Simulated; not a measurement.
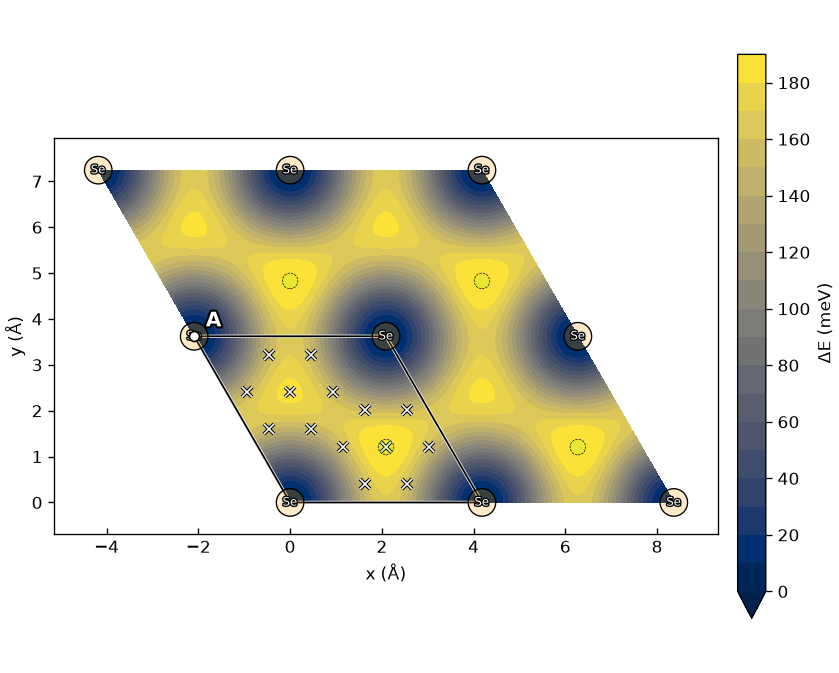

Cu on a MgSe(111) slab cut from the F-43m phase, its upper half relaxed before the scan (4 atoms of substrate and one adsorbate in a 1 × 1 cell). 
- Cu is moved over the surface cell at a fixed height above a rigid substrate; the origin of the map has the adsorbate above Se4; the height is held at 3.30 Å.
- Places are given modulo a cell vector. The map is drawn in real space over the plane of the surface.
- The scan uses a 9 × 9 grid; 15 points were computed and 52 follow by symmetry. At 14 points there is no value.
- Energies are in meV, from the lowest grid point.
- With one adsorbate in each 1 × 1 cell, its nearest image is 4.2 Å away, so neighbouring adsorbates interact. At a fixed height the lowest place need not be the adsorption site.
- The calculation used DFT PBE+D3(BJ), scalar-relativistic, plane waves, PAW. Settings: cutoff 420 eV, k-mesh 9×9×1, gaussian smearing 0.05 eV, spin-polarised.

In the figure: filled contours, crosses at grid points without a value, labelled circles for the atoms of the top layer and small ones for the second layer, the outline of one cell of the 2 × 2 shown, the point A. Between grid points the surface is interpolated.

Q: What is the easiest way out of the well at A, and how high is the barrier?

A: The easiest path leads from the well at the top site over a surface Se atom, (0/9, 0/9) of the cell vectors to its copy one period on. Its highest point lies about 168 meV above the bottom of the first well on the interpolated surface, at about (0.48, 0.97) of the cell vectors. This is the barrier on the constrained surface; relaxing the other coordinates would change it.

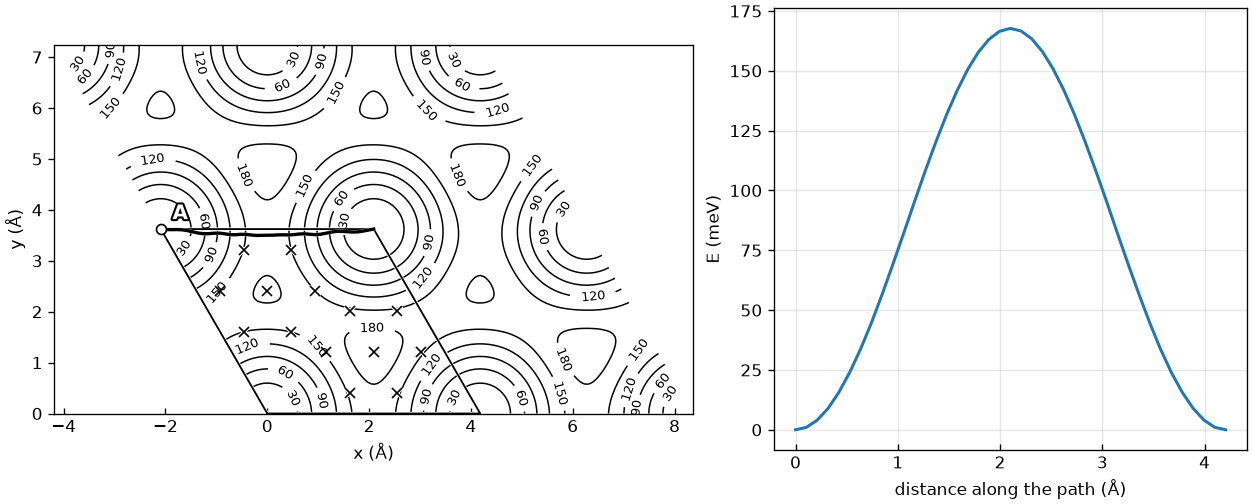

The picture shows contour lines labelled in meV, crosses at grid points without a value, a line along the lowest path, the outline of one cell of the 2 × 2 shown, the energy along the path at the right. Between grid points the surface is interpolated.

Time and hardware: the run behind this (5 atoms in its input) needed 35 min of wall time on one thread of Intel Xeon 6975P-C (Granite Rapids). Launch command: `dft run input.yaml --threads 1 --pin off --max-ram 3072MiB --backend cpu --events-out ev --progress --plain --runs-dir out`. The host was shared, and the program was a development build.
